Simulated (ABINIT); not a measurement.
# A GW chain in ABINIT: Mg2Si (Fm-3m), part 2 of 3

Wanted: ground state, empty states, screening and self-energy for Mg2Si (Fm-3m).

ABINIT 10.8.3; LDA and many-body steps on it, plane waves. Known limits of the many-body steps: not at the basis limit; mesh may overstate the screening; coarse k mesh.

So far. Step 2 (Ground state): The gap is indirect, with the least direct gap 1.56 eV higher.

## 3. Bands along the symmetry lines

Level of this step: DFT, LDA, plane waves, norm-conserving pseudopotentials (ABINIT).

The cheap functional maps the bands first; the places of the edges decide which points the dearer methods must see.

run.abi reads:

```
acell 3*1.0 Angstrom
rprim 
  -0.000000000000 3.175000000000 3.175000000000
  3.175000000000 -0.000000000000 3.175000000000
  3.175000000000 3.175000000000 -0.000000000000
ntypat 2
znucl 12 14
natom 3
typat 1 1 2
xred 
  0.250000000000 0.250000000000 0.250000000000
  0.750000000000 0.750000000000 0.750000000000
  0.000000000000 0.000000000000 0.000000000000
pp_dirpath "pseudos"
pseudos "Mg.upf, Si.upf"
ecut 38
iscf -2
irdden 1
kptopt 0
nkpt 50
kpt 
  0.00000000 0.00000000 0.00000000
  0.06250000 0.00000000 0.06250000
  0.12500000 0.00000000 0.12500000
  0.18750000 0.00000000 0.18750000
  0.25000000 0.00000000 0.25000000
  0.31250000 0.00000000 0.31250000
  0.37500000 0.00000000 0.37500000
  0.43750000 0.00000000 0.43750000
  0.50000000 0.00000000 0.50000000
  0.51562500 0.03125000 0.51562500
  0.53125000 0.06250000 0.53125000
  0.54687500 0.09375000 0.54687500
  0.56250000 0.12500000 0.56250000
  0.57812500 0.15625000 0.57812500
  0.59375000 0.18750000 0.59375000
  0.60937500 0.21875000 0.60937500
  0.62500000 0.25000000 0.62500000
  0.37500000 0.37500000 0.75000000
  0.32812500 0.32812500 0.65625000
  0.28125000 0.28125000 0.56250000
  0.23437500 0.23437500 0.46875000
  0.18750000 0.18750000 0.37500000
  0.14062500 0.14062500 0.28125000
  0.09375000 0.09375000 0.18750000
  0.04687500 0.04687500 0.09375000
  0.00000000 0.00000000 0.00000000
  0.06250000 0.06250000 0.06250000
  0.12500000 0.12500000 0.12500000
  0.18750000 0.18750000 0.18750000
  0.25000000 0.25000000 0.25000000
  0.31250000 0.31250000 0.31250000
  0.37500000 0.37500000 0.37500000
  0.43750000 0.43750000 0.43750000
  0.50000000 0.50000000 0.50000000
  0.50000000 0.46875000 0.53125000
  0.50000000 0.43750000 0.56250000
  0.50000000 0.40625000 0.59375000
  0.50000000 0.37500000 0.62500000
  0.50000000 0.34375000 0.65625000
  0.50000000 0.31250000 0.68750000
  0.50000000 0.28125000 0.71875000
  0.50000000 0.25000000 0.75000000
  0.50000000 0.21875000 0.71875000
  0.50000000 0.18750000 0.68750000
  0.50000000 0.15625000 0.65625000
  0.50000000 0.12500000 0.62500000
  0.50000000 0.09375000 0.59375000
  0.50000000 0.06250000 0.56250000
  0.50000000 0.03125000 0.53125000
  0.50000000 0.00000000 0.50000000
istwfk *1
nband 22
nbdbuf 5
tolwfr 1e-07
nstep 50
prtwf 0
prtvol 0
indata_prefix "in"
outdata_prefix "out"
tmpdata_prefix "tmp"
```

Launch:

```bash
$ OMP_NUM_THREADS=1 mpirun -n 4 abinit run.abi > log
```

Numbers of over 12 decimals in the logs are rounded to 6 here.

The log of the run:

```text
.Version 10.8.3 of ABINIT. v10.8.2 released Aug 2026.

 Symmetries : space group Fm -3 m (#225); Bravais cF (face-center cubic)
[... echo of the input left out ...]
== DATASET  1 ==================================================================
-   mpi_nproc: 4, omp_nthreads: 1 (-1 if OMP is not activated)

--- !DatasetInfo
iteration_state: {dtset: 1, }
dimensions: {natom: 3, nkpt: 50, mband: 22, nsppol: 1, nspinor: 1, nspden: 1, mpw: 4909, }
cutoff_energies: {ecut:  38.0, pawecutdg:  -1.0, }
electrons: {nelect:   2.40000000E+01, charge:   0.00000000E+00, occopt:   1.00000000E+00, tsmear:   1.00000000E-02, }

 Real(R)+Recip(G) space primitive vectors, cartesian coordinates (Bohr,Bohr^-1):
 R(1)=  0.0000000  5.9998804  5.9998804  G(1)= -0.0833350  0.0833350  0.0833350
 R(2)=  5.9998804  0.0000000  5.9998804  G(2)=  0.0833350 -0.0833350  0.0833350
 R(3)=  5.9998804  5.9998804  0.0000000  G(3)=  0.0833350  0.0833350 -0.0833350
 Unit cell volume ucvol=  4.3197418E+02 bohr^3
 Angles (23,13,12)=  6.00000000E+01  6.00000000E+01  6.00000000E+01 degrees

 getcut: wavevector=  0.0000  0.0000  0.0000  ngfft=  48  48  48
         ecut(hartree)=     38.000   => boxcut(ratio)=   2.03858

--- Pseudopotential description ------------------------------------------------
- Mg Generated using ONCVPSP code by D. R. Hamann
- 12.00000  10.00000  180309                  znucl, zion, pspdat
12 -1012 1 -1 1510                            pspcod,pspxc,lmax,lloc,mmax
     nproj     2     2     0
  pspatm : epsatm=    9.23542517
         --- l  ekb(1:nproj) -->
             0    2.239033   -0.828749
             1   -6.545315   -2.523783
 pspatm: atomic psp has been read  and splines computed

- Si Generated using ONCVPSP code by D. R. Hamann
- 14.00000   4.00000  180309                  znucl, zion, pspdat
12 -1012 2 -1 1510                            pspcod,pspxc,lmax,lloc,mmax
     nproj     2     2     2
  pspatm : epsatm=    6.67003958
         --- l  ekb(1:nproj) -->
             0    5.565958    0.856966
[...]
pspatm: atomic psp has been read  and splines computed

--------------------------------------------------------------------------------

================================================================================
 prteigrs : about to open file out_EIG
 Non-SCF case, kpt    1 (  0.00000  0.00000  0.00000), residuals and eigenvalues=
  1.62E-08  2.45E-08  9.05E-09  5.14E-08  6.78E-08  8.82E-09  1.60E-08  4.36E-08
  1.79E-08  2.72E-08  3.60E-08  2.10E-08  2.14E-08  2.74E-08  2.28E-08  7.93E-08
  1.29E-08  1.89E-08  3.48E-08  2.01E-08  7.60E-08  1.85E-07
 -2.6173E+00 -2.6171E+00 -1.4205E+00 -1.4205E+00 -1.4205E+00 -1.4199E+00
 -1.4199E+00 -1.4199E+00 -1.8449E-01  1.5124E-01  1.5124E-01  1.5124E-01
[...]
3.7926E-01  4.1596E-01  4.1596E-01  4.1596E-01
 Non-SCF case, kpt    2 (  0.06250  0.00000  0.06250), residuals and eigenvalues=
[...]
3.8856E-01  4.1926E-01  4.1926E-01  4.3589E-01
 Non-SCF case, kpt    3 (  0.12500  0.00000  0.12500), residuals and eigenvalues=
[...]
4.1275E-01  4.2928E-01  4.2928E-01  4.6396E-01
[...]
Non-SCF case, kpt   49 (  0.50000  0.03125  0.53125), residuals and eigenvalues=
[...]
Non-SCF case, kpt   50 (  0.50000  0.00000  0.50000), residuals and eigenvalues=
[...]
--- !ResultsGS
iteration_state: {dtset: 1, }
comment   : Summary of ground state results
lattice_vectors:
- [ -0.0000000,   5.9998804,   5.9998804, ]
- [  5.9998804,  -0.0000000,   5.9998804, ]
- [  5.9998804,   5.9998804,  -0.0000000, ]
lattice_lengths: [   8.48511,    8.48511,    8.48511, ]
lattice_angles: [ 60.000,  60.000,  60.000, ] # degrees, (23, 13, 12)
lattice_volume:   4.3197418E+02
convergence: {deltae:  0.000E+00, res2:  0.000E+00, residm:  9.902E-08, diffor:  0.000E+00, }
etotal    :  -1.22838679E+02
entropy   :   0.00000000E+00
fermie    :   1.51242245E-01
cartesian_stress_tensor: null
pressure_GPa: null
xred      :
- [  2.5000E-01,   2.5000E-01,   2.5000E-01, Mg]
- [  7.5000E-01,   7.5000E-01,   7.5000E-01, Mg]
- [  0.0000E+00,   0.0000E+00,   0.0000E+00, Si]
cartesian_forces: null
force_length_stats: {min: null, max: null, mean: null, }

 Integrated electronic density in atomic spheres:
 ------------------------------------------------
 Atom  Sphere_radius  Integrated_density
[...]
================================================================================

 ----iterations are completed or convergence reached----

 Mean square residual over all n,k,spin=   36.498E-09; max=  99.023E-09
 reduced coordinates (array xred) for    3 atoms
[...]
0.750000000000      0.750000000000      0.750000000000
       0.000000000000      0.000000000000      0.000000000000

 cartesian coordinates (angstrom) at end:
[...]
2      4.762500     4.762500     4.762500
    3      0.000000     0.000000     0.000000
 length scales=  1.889726125908  1.889726125908  1.889726125908 bohr
              =  1.000000000000  1.000000000000  1.000000000000 angstroms
 prteigrs : about to open file out_EIG
 Eigenvalues (hartree) for nkpt=  50  k points:
 kpt#   1, nband= 22, wtk=  1.00000, kpt=  0.0000  0.0000  0.0000 (reduced coord)
[...]
kpt#   2, nband= 22, wtk=  1.00000, kpt=  0.0625  0.0000  0.0625 (reduced coord)
[...]
kpt#   3, nband= 22, wtk=  1.00000, kpt=  0.1250  0.0000  0.1250 (reduced coord)
[...]
kpt#  49, nband= 22, wtk=  1.00000, kpt=  0.5000  0.0313  0.5313 (reduced coord)
[...]
0.44036    0.45785    0.47477    0.49824    0.50421    0.54889
 kpt#  50, nband= 22, wtk=  1.00000, kpt=  0.5000  0.0000  0.5000 (reduced coord)
  -2.61721   -2.61717   -1.42059   -1.42051   -1.42051   -1.41984   -1.41984   -1.41978
  -0.11118   -0.01332    0.07934    0.07934    0.15705    0.16223    0.43883    0.43883
   0.45776    0.45776    0.46877    0.48696    0.49878    0.54475

== END DATASET(S) ==============================================================
================================================================================

 -outvars: echo values of variables after computation  --------
            nband          22
             nkpt          50
          spgroup         225
 [... the other variables as echoed above ...]

 Calculation completed.
```

The job ended after 14 s (4 MPI ranks of Arm Neoverse V2, shared host; peak memory 0.35 GiB; 54 s of CPU time).

This step gave:

```
gap                        : 0.1581 eV
k of the valence top       : 0, 0, 0
k of the conduction bottom : 0.5, 0, 0.5
least direct gap           : 1.714 eV
```

The gap is 0.158 eV, as in the run before at this level.

Electronic bands along the path, in eV, zero at the top of the highest filled band:

```
    point  band 9  band 10  band 11  band 12  band 13  band 14  band 15  band 16
        Γ   -9.14     0.00     0.00     0.00     1.71     2.50     2.50     2.50
        X   -7.14    -4.48    -1.96    -1.96     0.16     0.30     7.83     7.83
        U   -7.16    -4.05    -3.47    -1.64     0.62     2.92     5.82     5.97
jump to K   -7.16    -4.05    -3.47    -1.64     0.62     2.92     5.82     5.97
        Γ   -9.14     0.00     0.00     0.00     1.71     2.50     2.50     2.50
        L   -7.70    -4.79    -0.71    -0.71     1.12     2.51     2.51     4.91
        W   -7.09    -3.64    -3.64    -2.67     2.65     3.48     3.48     3.83
        X   -7.14    -4.48    -1.96    -1.96     0.16     0.30     7.83     7.83
```

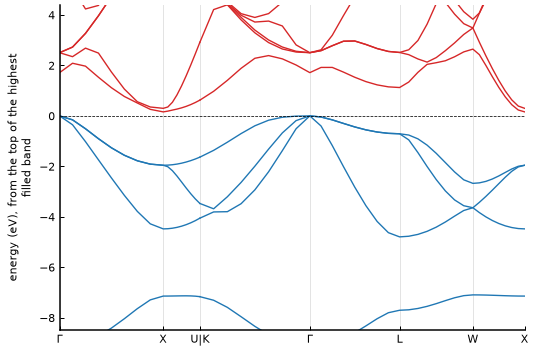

Electronic bands along the path; lines of filled and empty bands in two colours.

## 4. Empty states on the mesh, 4×4×4 mesh, 211 bands

The sums over transitions need many empty states on a uniform mesh; this step solves for them.

run.abi reads:

```
acell 3*1.0 Angstrom
rprim 
  -0.000000000000 3.175000000000 3.175000000000
  3.175000000000 -0.000000000000 3.175000000000
  3.175000000000 3.175000000000 -0.000000000000
ntypat 2
znucl 12 14
natom 3
typat 1 1 2
xred 
  0.250000000000 0.250000000000 0.250000000000
  0.750000000000 0.750000000000 0.750000000000
  0.000000000000 0.000000000000 0.000000000000
pp_dirpath "pseudos"
pseudos "Mg.upf, Si.upf"
ecut 38
ngkpt 4 4 4
nshiftk 1
shiftk 0 0 0
kptopt 1
chksymbreak 0
irdden 1
istwfk *1
nband 211
prtvol 0
optdriver 6
gwr_task "HDIAGO"
paral_kgb 0
occopt 1
indata_prefix "in"
outdata_prefix "out"
tmpdata_prefix "tmp"
```

The log of the run:

```text
[banner, memory and clock lines left out]
.Version 10.8.3 of ABINIT. v10.8.2 released Aug 2026.

 Symmetries : space group Fm -3 m (#225); Bravais cF (face-center cubic)
[... echo of the input left out ...]
== DATASET  1 ==================================================================
-   mpi_nproc: 4, omp_nthreads: 1 (-1 if OMP is not activated)

--- !DatasetInfo
iteration_state: {dtset: 1, }
dimensions: {natom: 3, nkpt: 8, mband: 211, nsppol: 1, nspinor: 1, nspden: 1, mpw: 4909, }
cutoff_energies: {ecut:  38.0, pawecutdg:  -1.0, }
electrons: {nelect:   2.40000000E+01, charge:   0.00000000E+00, occopt:   1.00000000E+00, tsmear:   1.00000000E-02, }

.Using double precision arithmetic; gwpc =  8

- Reading GS density from: in_DEN

--- Pseudopotential description ------------------------------------------------
- Mg Generated using ONCVPSP code by D. R. Hamann
- 12.00000  10.00000  180309                  znucl, zion, pspdat
12 -1012 1 -1 1510                            pspcod,pspxc,lmax,lloc,mmax
     nproj     2     2     0
  pspatm : epsatm=    9.23542517
         --- l  ekb(1:nproj) -->
             0    2.239033   -0.828749
             1   -6.545315   -2.523783
 pspatm: atomic psp has been read  and splines computed

- Si Generated using ONCVPSP code by D. R. Hamann
- 14.00000   4.00000  180309                  znucl, zion, pspdat
12 -1012 2 -1 1510                            pspcod,pspxc,lmax,lloc,mmax
     nproj     2     2     2
  pspatm : epsatm=    6.67003958
         --- l  ekb(1:nproj) -->
             0    5.565958    0.856966
             1    2.726111    0.629828
             2   -2.124804   -0.444604
 pspatm: atomic psp has been read  and splines computed

   6.03381358E+02                                ecore*ucvol(ha*bohr**3)

 Total charge density [el/Bohr^3]
)     Maximum=    3.3706E+00  at reduced coord.    0.7292    0.7708    0.7917
)     Minimum=    1.2925E-03  at reduced coord.    0.0000    0.0000    0.0000
   Integrated=    2.4000E+01

 === KS gaps after direct diagonalization ===
 Indirect band gap semiconductor
 Fundamental gap:     0.158 (eV)
   VBM:     4.116 (eV) at k: [ 0.0000E+00,  0.0000E+00,  0.0000E+00]
   CBM:     4.274 (eV) at k: [ 5.0000E-01,  5.0000E-01,  0.0000E+00]
 Direct gap:         1.713 (eV) at k: [ 0.0000E+00,  0.0000E+00,  0.0000E+00]

== END DATASET(S) ==============================================================

 -outvars: echo values of variables after computation  --------
           etotal      0.0000000000E+00
            nband         211
             nkpt           8
          spgroup         225
 [... the other variables as echoed above ...]

 Calculation completed.
```

Wall time 2.2 min (4 MPI ranks); peak memory 5.3 GiB.

Numbers from this step:

```
gap                                                           : 0.1581 eV
k of the valence top                                          : 0, 0, 0
k of the conduction bottom                                    : 0.5, 0.5, 0
least direct gap                                              : 1.713 eV
k points computed                                             : 8
lowest point of the top converged band, above the valence top : 108.6201 eV
```

On this mesh the gap is 0.158 eV.

## 5. Screening, 4×4×4 mesh, 203 bands, screening to 225.9 eV

The RPA dielectric matrix is built and inverted for each q.

This step: RPA screening on LDA, plane waves, norm-conserving pseudopotentials.

Edit run.abi of step 4 so:

```diff
@@ -21,10 +21,11 @@
 chksymbreak 0
-irdden 1
 istwfk *1
-nband 211
-prtvol 0
-optdriver 6
-gwr_task "HDIAGO"
-paral_kgb 0
 occopt 1
+irdwfk 1
+optdriver 3
+nband 203
+ecuteps 8.3
+inclvkb 2
+awtr 1
+symchi 1
 indata_prefix "in"
```

The log of the run:

```text
.Version 10.8.3 of ABINIT. v10.8.2 released Aug 2026.

 Symmetries : space group Fm -3 m (#225); Bravais cF (face-center cubic)
[... echo of the input left out ...]
== DATASET  1 ==================================================================
-   mpi_nproc: 4, omp_nthreads: 1 (-1 if OMP is not activated)

--- !DatasetInfo
iteration_state: {dtset: 1, }
dimensions: {natom: 3, nkpt: 8, mband: 203, nsppol: 1, nspinor: 1, nspden: 1, mpw: 4909, }
cutoff_energies: {ecut:  38.0, pawecutdg:  -1.0, }
electrons: {nelect:   2.40000000E+01, charge:   0.00000000E+00, occopt:   1.00000000E+00, tsmear:   1.00000000E-02, }

 SCREENING: Calculation of the susceptibility and dielectric matrices

 Based on a program developped by R.W. Godby, V. Olevano, G. Onida, and L. Reining.
 Incorporated in ABINIT by V. Olevano, G.-M. Rignanese, and M. Torrent.
.Using double precision arithmetic ; gwpc =  8

[... cell and pseudopotentials left out ...]
--------------------------------------------------------------------------------

 ==== K-mesh for the wavefunctions ====
 Number of points in the irreducible wedge :     8
[... list of points left out ...]
 Together with 48 symmetry operations and time-reversal symmetry
 yields    64 points in the full Brillouin Zone.

 ==== Q-mesh for the screening function ====
 Number of points in the irreducible wedge :     8
[... list of points left out ...]
 Together with 48 symmetry operations and time-reversal symmetry
 yields    64 points in the full Brillouin Zone.

 setmesh: FFT mesh size selected  =    36x   36x   36
          total number of points  =        46656

 vcoul_init : cutoff-mode = AUXILIARY_FUNCTION
 q-points for optical limit:   1
     1)      0.000010    0.000020    0.000030

- screening: taking advantage of time-reversal symmetry
- Maximum band index for partially occupied states nbvw = 12
- Remaining bands to be divided among processors   nbcw = 191
- Number of bands treated by each node ~47

 Number of electrons calculated from density =   24.0000; Expected =   24.0000
 average of density, n =  0.055559
 r_s =    1.6257
 omega_plasma =   22.7370 [eV]

 calculating chi0 at frequencies [eV] :
  1    0.000000E+00    0.000000E+00
  2    0.000000E+00    2.273696E+01

--------------------------------------------------------------------------------
  q-point number  1        q = ( 0.000000, 0.000000, 0.000000) [r.l.u.]
--------------------------------------------------------------------------------
[... chi0 elements left out ...]
 For q-point:  0.000010 0.000020 0.000030
  dielectric constant =  30.8843
  dielectric constant without local fields =  35.1109

  Average fulfillment of the sum rule on Im[epsilon] for q-point    1 :     68.85  [%]
[... wings left out ...]
  q-point number  2        q = ( 0.250000, 0.000000, 0.000000) [r.l.u.]
--------------------------------------------------------------------------------
[... chi0 elements left out ...]
  Average fulfillment of the sum rule on Im[epsilon] for q-point    2 :     74.57  [%]

 [... 6 further q-points ...]
```

Wall time 2.3 min (4 MPI ranks); peak memory 2 GiB; 9 min of CPU time.

This step gave:

```
ε∞ with local fields, on this mesh, along the program's q direction : 30.88
the same without local fields                                       : 35.11
plasma frequency                                                    : 22.74 eV
plane waves in the screening matrix                                 : 531
```

Local fields lower ε∞ by 12 %.

(Continued in part 3 of 3.)

[Paths, hosts, dates, memory and timing lines, banners, echoed tables and standing remarks are left out of the program output.]

[Logs are printed without paths, hosts, clocks, repeated set-up lines and the standing remarks that a program may print on its own settings, such as how far it seeks lower states.]

[Runs of the session that timed out or met a known fault of the program may be left out.]

[Hosts, paths, dates, database ids (printed as entryN), source tags and the programs' standing remarks are cut or masked in the printed files.]

[G0W0 gaps are taken among the corrected bands and points alone; a level outside them can change the order at an edge.]

[Where the unnamed code stands beside ABINIT at settings called matched, ABINIT's density can come from a denser mesh and the files from another edition; pairs whose starting gaps differed by over 0.03 eV were left out, so agreement reads better than it is.]
